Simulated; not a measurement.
## Electronic structure of NdSb in real space

Input

```
crystal:
  lattice:
    - [0.0, 3.1261704254, 3.1261704254]
    - [3.1261704254, 0.0, 3.1261704254]
    - [3.1261704254, 3.1261704254, 0.0]
  atoms:
    - { symbol: Nd, position: [0.0, 0.0, 0.0], spin: 3.0 }
    - { symbol: Sb, position: [0.5, 0.5, 0.5] }
hamiltonian:
  xc: pbesol
  pseudopotentials: { kind: paw }
magnetization:
  spin_polarized: true
kpoints:
  mp_grid: { grid: [7, 7, 7] }
scf:
  occupations: { method: fermi_dirac, width: 0.05 }
output:
  forces: true
  stress: true
  eigenvalues: true
  write_density: true
  write_potential: true
  elf: true
  volumetric_format: npy
```

Run with:

```sh
dft run input.yaml --threads 2 --pin off --max-ram 5120MiB --backend cpu --events-out ev --progress --plain --runs-dir out
```

Below, planes, directions and counts refer to the conventional cell (a = 6.25 Å, b = 6.25 Å, c = 6.25 Å, α = 90.00°, β = 90.00°, γ = 90.00°).

Space group Fm-3m; the SCF solution may not be the lowest one; no Hubbard U on the f states and no spin–orbit coupling; the program warned that a lower state may break the symmetry and an open shell was started evenly filled; spin-polarised.

Level of theory: Kohn-Sham DFT of a periodic cell, PBEsol, built-in PAW.

Core electrons are frozen (PAW), and the valence fields are smoothed inside the atomic spheres.

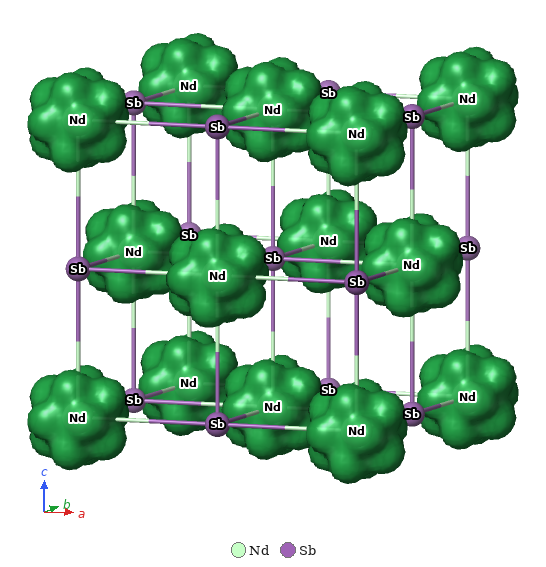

Figure 1. Isosurfaces of the spin density (up minus down) at +0.06 (green) and −0.06 e/Å³ (red), seen slightly off an axis. Sticks mark near contacts.

Describe the spin distribution.

The spin density sits on Nd: +3.1 μB (×4) in one cell of 8 atoms, with smaller moments on Sb (up to −0.09 μB): parallel moments, as they must be, since the calculation's own cell holds one magnetic site. The cell of the calculation (2 atoms) carries 3.1 μB of net spin moment. Only one sign reaches the isovalue.

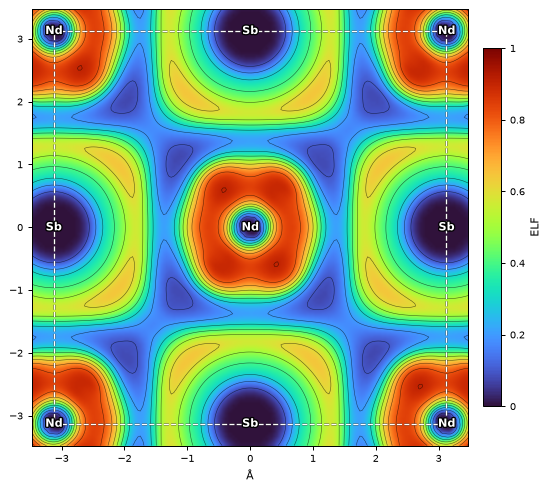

Figure 2. Electron localisation function on the (001) plane of the conventional cell.

What do the fields say about this system?

Atoms in the plane: Nd and Sb.
Nd–Sb (3.13 Å): the ELF peaks at about 0.55 in the valence shell of Sb, 1.3 Å from its nucleus, and drops to about 0.20 between the two atoms; no localised pair shows between them.
The features right at Nd lie inside the PAW spheres, where the map follows smoothed inner orbitals and isn't to be read closely.

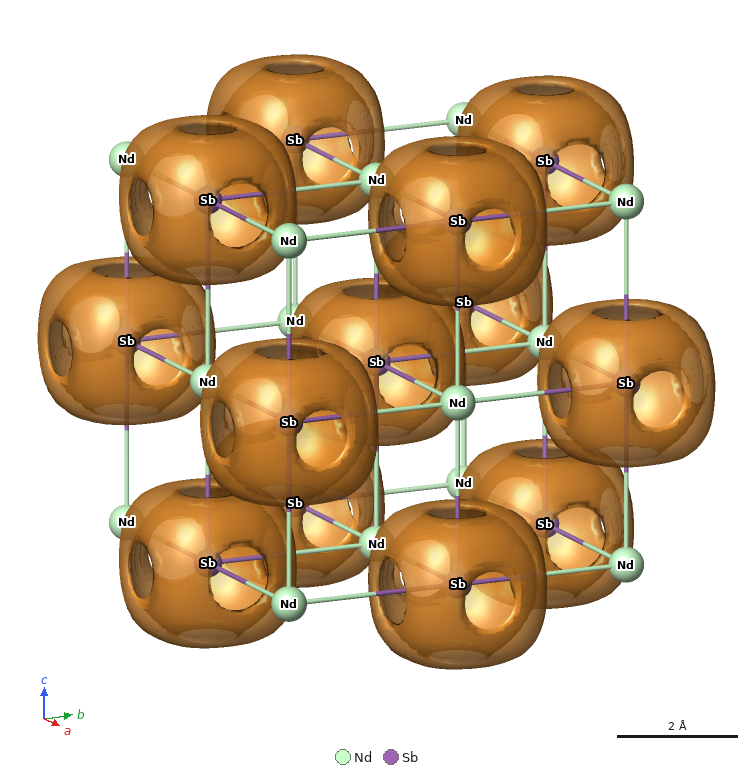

Figure 3. Isosurface of the ELF at 0.6 (orange), seen at an oblique angle. Core shells and regions of very low density are left out. Sticks mark near contacts.

Identify the bonds, lone pairs and shells in this picture.

The surface consists of four regions wrapped around Sb (the valence shell of each), counted in one cell of 8 atoms. Regions shared between cells count once.

Timing: the PBEsol single point behind this (2 atoms in its input) took 16 s of wall time on 2 threads of Arm Neoverse V1, with a peak memory of 0.37 GiB. The host was shared, and the program was a development build.
